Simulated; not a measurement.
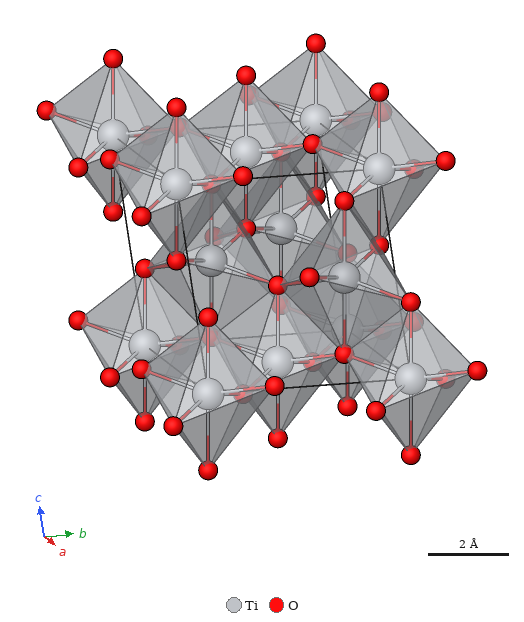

*The structure (polyhedral view of the cell of the calculation, seen slightly off an axis; polyhedra are completed across the faces of the cell). An atom can appear more than once, as a periodic image.*

# Single-point calculation of TiO$_{2}$

The run: single-point calculation of TiO$_{2}$ (12 atoms in the cell). Method and program: DFT r2SCAN+U, scalar-relativistic, plane waves, PAW, Ueff = 4 eV on Ti d, no spin polarisation.

The structure derives from a Materials Project entry. It belongs to a series of runs on one base structure; here: band edges sought over the zone.

## The program's output
```
Ti: projections on atomic orbitals take those of the free atom [Ne] 3s2 3p6 3d2 4s2, of charge +0.00 (hamiltonian.pseudopotentials.projection_atoms); the dataset's partial waves leave at most 4.1e-7 of an orbital's norm unspanned inside its sphere
O: projections on atomic orbitals take those of the free atom [He] 2s2 2p4, of charge +0.00 (hamiltonian.pseudopotentials.projection_atoms); the dataset's partial waves leave at most 1.9e-8 of an orbital's norm unspanned inside its sphere
Engine: dft, x86_64-unknown-linux-gnu
Pseudopotentials: kind: paw
Pseudopotential: Ti, paw, valence charge 12, recommended cutoff 500 eV (meta_gga), Ti.paw
Pseudopotential: O, paw, valence charge 6, recommended cutoff 500 eV (meta_gga), O.paw
Functional definition: r2SCAN
  parameter k0 = 0.174
  parameter k1 = 0.065
  parameter a1 = 4.9479
  exchange = r2scan_x(k0 = k0, k1 = k1, a1 = a1)
  correlation = r2scan_c
Crystal: 12 atoms, lattice volume = 139.271 Å³
Basis set: ecut = 500 eV, 3487 PW (Γ), exchange–correlation on 160×160×180 points (64 copies of the dense FFT grid, shifted against one another)
Bands: 60, of which v1, the nominal top of the filled ones, is band 48 counted from 1 (47 counted from 0)
Symmetry: 16 space group operations
Space group: I41/amd (ITA 141), of the structure as read, at distance tolerance 5.2e-5 Å
k-points: 52 of 216
Non-local potential: Ti, projectors of the file, l = 0: 3, l = 1: 2, l = 2: 3, l = 3: 1
Non-local potential: O, projectors of the file, l = 0: 2, l = 1: 2, l = 2: 1
PAW form: soft (Blöchl's): semilocal exchange-correlation on the pseudo side does not see the compensation charge
PAW frozen core: Ti, regenerated for the run's functional (the file was generated under x = pbe(κ = 0.804, μ = 0.2195149727645171), c = pbe(β = 0.06672455060314922))
PAW frozen core: O, regenerated for the run's functional (the file was generated under x = pbe(κ = 0.804, μ = 0.2195149727645171), c = pbe(β = 0.06672455060314922))
PAW one-centre angular grid: Ti, 590 points (default); XC on 160 Gauss nodes
PAW one-centre angular grid: O, 302 points (default); XC on 160 Gauss nodes
Initial density: read from a saved state, or passed on in memory by an earlier SCF of this step, an earlier step, the calling program or the single point that the run made first
Initial wavefunctions: pseudopotential atomic-orbital guess
Functional: x = r2scan, c = r2scan; τ floored in thin density (d = 2e-4 eV/Å³)
iter 1 solved again at ethr=7.82e-9 eV; its pass at ethr=3.10e-3 eV (dr2=7.51e-6 eV) is discarded
SCF iter   1: F=—  HF=-14572.361845 eV  |F-HF|=—  |Δ(HF+E_count)|=         —  Δρ=5.95e-7  dr2=5.20e-10  dr2_τ=4.30e-11  ethr=7.82e-9  ⟨swp⟩=4.6  Hψ=22845  notcnv=0
preconditioner: auto → Resta (q_TF=auto, 2.564 Å⁻¹)  ε∞=6.7  [insulator: Δε(μ)=3.102 eV  Ē_g=10.590 eV  σ=0.010 eV  W_gap=1.00  n_scr=36 (ndim 8)  ℏωp=25.2 eV  f_vac=0.106  D(μ)=0.00/eV (n_scr^D=0)  ε∞_Penn≈6.7]
SCF iter   2: F=-14572.361845 eV  HF=-14572.361845 eV  |F-HF|=6.00e-11  |Δ(HF+E_count)|=   4.18e-9  Δρ=4.07e-7  dr2=2.57e-10  dr2_τ=2.71e-11  ethr=1.00e-12  ⟨swp⟩=5.6  Hψ=8841  notcnv=0
SCF 1 converged in 2 iterations: F = -14572.361845 eV  dr2 = 2.57e-10
  greatest PAW one-centre occupation: 1.000 electrons in one spin orbital (limit 2), on the Ti atom at site 3 (counted from 0), in its partial waves of l = 0
NSCF: frozen V_eff on 52 k-points
NSCF: frozen V_eff on 52 k-points
NSCF: frozen V_eff on 52 k-points
NSCF: frozen V_eff on 52 k-points
NSCF: frozen V_eff on 22 k-points
NSCF: frozen V_eff on 13 k-points
NSCF: frozen V_eff on 14 k-points
NSCF: frozen V_eff on 20 k-points
NSCF: frozen V_eff on 12 k-points
NSCF: frozen V_eff on 10 k-points
NSCF: frozen V_eff on 9 k-points
NSCF: frozen V_eff on 13 k-points
NSCF: frozen V_eff on 4 k-points
NSCF: frozen V_eff on 7 k-points
NSCF: frozen V_eff on 5 k-points
NSCF: frozen V_eff on 2 k-points
NSCF: frozen V_eff on 3 k-points
SCF converged after 2 iterations
Free energy (F): -14572.361845 eV
Harris-Foulkes:  -14572.361845 eV  (|F-HF|=6.00e-11)
Internal energy: -14572.361845 eV  (E = F + TS)
E sigma→0 (E₀):  -14572.361845 eV
Fermi energy:    8.513019 eV
--- Per-component energies (eV) ---
  E_band       = -1040.891511
  E_kinetic    = 2500.335852
  E_local      = -7193.802448  (includes V_loc(G=0)·N_el)
  E_nonlocal   = 378.113074
  E_hartree    = 2776.242188
  E_xc         = -966.301829
  E_vxc        = -1387.580390  (∫ρ·V_xc dr)
  E_hubbard    = 12.492040  (on-site DFT+U / exact-exchange correction)
  E_vhub       = 8.867712  (the Hubbard potential's part of the band-sum identity)
  E_paw        = -5491.856248  (= ΣΔE_a)
  E_vpaw       = -991.009507  (= ΣTr[D̂ρ^β])
  E_aug_tail   = 0.009176  (compensation charges beyond the density's cutoff)
  E_vtau       = 91.690625  (kinetic-family band-sum trace: ∫τ·v_τ [+ j·A + Jᵃ·Aᵃ] dr)
  E_ewald      = -6586.324293
  E_core_change = -1.269356  (= ΣΔE_core)
  E_smearing   = -0.000000  (= −TS)
  E_closure    = -0.000000  (closes the sum)
  Σ components = -14572.361845   (vs F -14572.361845, Δ=0.00e0)
--- Forces (eV/Å), atoms counted from 1 ---
  atom   1  Ti     0.00000000     0.00000000     0.00000000
  atom   2  Ti     0.00000000     0.00000000     0.00000000
  atom   3  Ti    -0.00000000    -0.00000000    -0.00000000
  atom   4  Ti    -0.00000000    -0.00000000    -0.00000000
  atom   5  O     -0.00000000    -0.00000000     0.00015022
  atom   6  O     -0.00000000    -0.00000000     0.00015022
  atom   7  O     -0.00000000    -0.00000000     0.00015022
  atom   8  O     -0.00000000    -0.00000000     0.00015022
  atom   9  O      0.00000000     0.00000000    -0.00015022
  atom  10  O      0.00000000     0.00000000    -0.00015022
  atom  11  O      0.00000000     0.00000000    -0.00015022
  atom  12  O      0.00000000     0.00000000    -0.00015022
  max |Σ_I F_I| component: 3.82e-17 eV/Å
--- Stress (GPa, compression-positive) ---
        0.014246       0.000005       0.000000
        0.000005       0.014246       0.000000
        0.000000       0.000000      -0.034848
  P = ⅓ Tr σ = -0.0021 GPa (-0.021 kbar)
--- Band table (eV; the first three rows and the last of 52) ---
  k-point 0: bands = ["-52.7166", "-52.6853", "-52.6853", "-52.6638", "-28.0253", "-27.9878", "-27.9878", "-27.8546", "-27.8546", "-27.8105", "-27.8105", "-27.7500", "-27.7500", "-27.7097", "-27.7097", "-27.6791", "-11.7222", "-10.5505", "-10.5265", "-10.3339", "-10.3339", "-10.1018", "-10.0475", "-10.0475", "2.5439", "2.5439", "2.7402", "2.7402", "2.9504", "3.1320", "3.1320", "3.3252", "3.3252", "3.3974", "4.3393", "4.3393", "4.8082", "4.9142", "4.9142", "5.0058", "5.0058", "6.1068", "6.1837", "6.1837", "6.5150", "6.5150", "6.9067", "6.9067", "10.0641", "10.6991", "11.0713", "11.0713", "11.4601", "11.4601", "11.7559", "11.7559", "11.8021", "11.8021", "12.1178", "12.2542"]
  k-point 1: bands = ["-52.7133", "-52.6853", "-52.6853", "-52.6674", "-28.0029", "-27.9877", "-27.9877", "-27.8547", "-27.8547", "-27.8165", "-27.8165", "-27.7442", "-27.7442", "-27.7097", "-27.7097", "-27.7031", "-11.6444", "-10.6375", "-10.4955", "-10.3341", "-10.3341", "-10.1379", "-10.0473", "-10.0473", "2.5931", "2.5931", "2.7102", "2.7102", "3.0283", "3.1437", "3.1437", "3.2802", "3.3612", "3.3612", "4.0759", "4.0759", "4.9312", "4.9312", "5.0309", "5.3148", "5.3148", "5.9383", "6.0095", "6.0095", "6.6460", "6.6460", "6.7955", "6.7955", "10.1044", "10.6542", "11.1707", "11.1707", "11.3664", "11.3664", "11.6704", "11.6704", "11.9050", "11.9050", "11.9632", "12.2995"]
  k-point 2: bands = ["-52.7038", "-52.6853", "-52.6853", "-52.6771", "-27.9877", "-27.9877", "-27.9413", "-27.8548", "-27.8548", "-27.8263", "-27.8263", "-27.7683", "-27.7349", "-27.7349", "-27.7097", "-27.7097", "-11.4314", "-10.8498", "-10.4336", "-10.3341", "-10.3341", "-10.2295", "-10.0473", "-10.0473", "2.5931", "2.5931", "2.7102", "2.7102", "3.1592", "3.1665", "3.1673", "3.1673", "3.3612", "3.3612", "4.0759", "4.0759", "4.9754", "4.9754", "5.3148", "5.3148", "5.3559", "5.6474", "5.7723", "5.7723", "6.7857", "6.7857", "6.7955", "6.7955", "10.2161", "10.5333", "11.1707", "11.1707", "11.3664", "11.3664", "11.6159", "11.6159", "11.8627", "11.9949", "11.9949", "12.1501"]
  k-point 51: bands = ["-52.6990", "-52.6990", "-52.6749", "-52.6749", "-28.0038", "-28.0038", "-27.9156", "-27.9156", "-27.8176", "-27.8176", "-27.7944", "-27.7944", "-27.7378", "-27.7378", "-27.6983", "-27.6983", "-11.1436", "-11.1436", "-10.3371", "-10.3371", "-10.2141", "-10.2141", "-10.1633", "-10.1633", "2.5117", "2.5117", "2.6637", "2.6637", "3.1019", "3.1019", "3.2551", "3.2551", "3.8047", "3.8047", "4.4211", "4.4211", "5.0638", "5.0638", "5.1852", "5.1852", "5.5000", "5.5000", "5.9540", "5.9540", "6.0427", "6.0427", "6.1300", "6.1300", "11.1199", "11.1199", "11.2056", "11.2056", "11.2691", "11.2691", "11.3041", "11.3041", "11.9965", "11.9965", "12.0828", "12.0828"]
Occupation matrices written to [file]
```

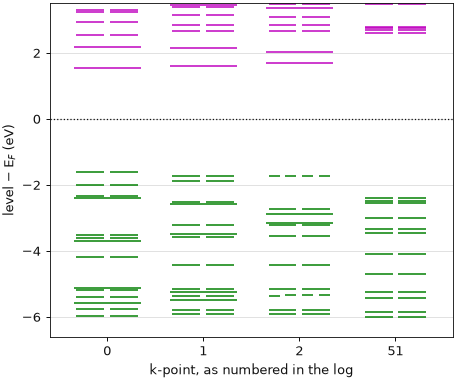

*Kohn–Sham levels near the Fermi level (dotted) at the few k-points that the log prints; levels within 0.02 eV of each other stand side by side.*

Among these points the highest filled and lowest empty levels are 3.16 eV apart; the gap on the full mesh, 3.10 eV, has an edge at a point that isn't printed.

The run was set up as follows.

## The input
```yaml
crystal:
  lattice:
    - [-3.7965674233, -3.7965674233, 0.0]
    - [-3.7965674233, 3.7965674233, 0.0]
    - [1.8982837117, 1.8982837117, -4.8311158607]
  atoms:
    - { symbol: Ti, position: [0.5, 0.5, 0.0] }
    - { symbol: Ti, position: [0.0, 0.0, 0.0] }
    - { symbol: Ti, position: [0.0, 0.75, 0.5] }
    - { symbol: Ti, position: [0.5, 0.25, 0.5] }
    - { symbol: O, position: [0.7938774193, 0.75, 0.0877548387] }
    - { symbol: O, position: [0.2938774193, 0.25, 0.0877548387] }
    - { symbol: O, position: [0.2938774193, 0.5, 0.5877548387] }
    - { symbol: O, position: [0.7938774193, 0.0, 0.5877548387] }
    - { symbol: O, position: [0.2061225806, 0.75, 0.9122451613] }
    - { symbol: O, position: [0.7061225806, 0.25, 0.9122451613] }
    - { symbol: O, position: [0.7061225806, 0.5, 0.4122451613] }
    - { symbol: O, position: [0.2061225806, 0.0, 0.4122451613] }
basis:
  ecutwfc: 500
kpoints:
  mp_grid: { grid: [6, 6, 6] }
  band_path: { path: [VBM, CBM], npoints: 2 }
hamiltonian:
  xc: r2scan
  hubbard: { sites: [{ species: Ti, l: d, u_eff: 4.0 }] }
scf:
  occupations: { method: gaussian, width: 0.01 }
output:
  forces: true
  stress: true
  eigenvalues: true
checkpoint:
  read: start.run
  write: ck
  compress: false
  write_wavefunctions: false
  write_every: 100000
```

Run as:
```bash
dft run input.yaml --threads 2 --pin off --max-ram 5120MiB --backend cpu --events-out ev --progress --plain --runs-dir out
```

## Key numbers

| quantity | value |
| --- | --- |
| outcome | converged |
| space group (tolerance 0.01 Å) | I4₁/amd (141) |
| electrons treated | 96 |
| free energy | −14572.3618 eV |
| Fermi energy | 8.513 eV |
| gap on the k-point mesh | 3.10 eV |
| gap on the band path | 3.10 eV |
| pressure | 0.00 GPa |
| largest force (length of the vector) | under 0.001 eV/Å |
| hardware | 2 threads of Oxide Virtual Turin-like (Zen 5), 32 GiB of memory available, shared host |
| wall time | 71 s (CPU time 2.3 min) |
| peak memory | 1.4 GiB |
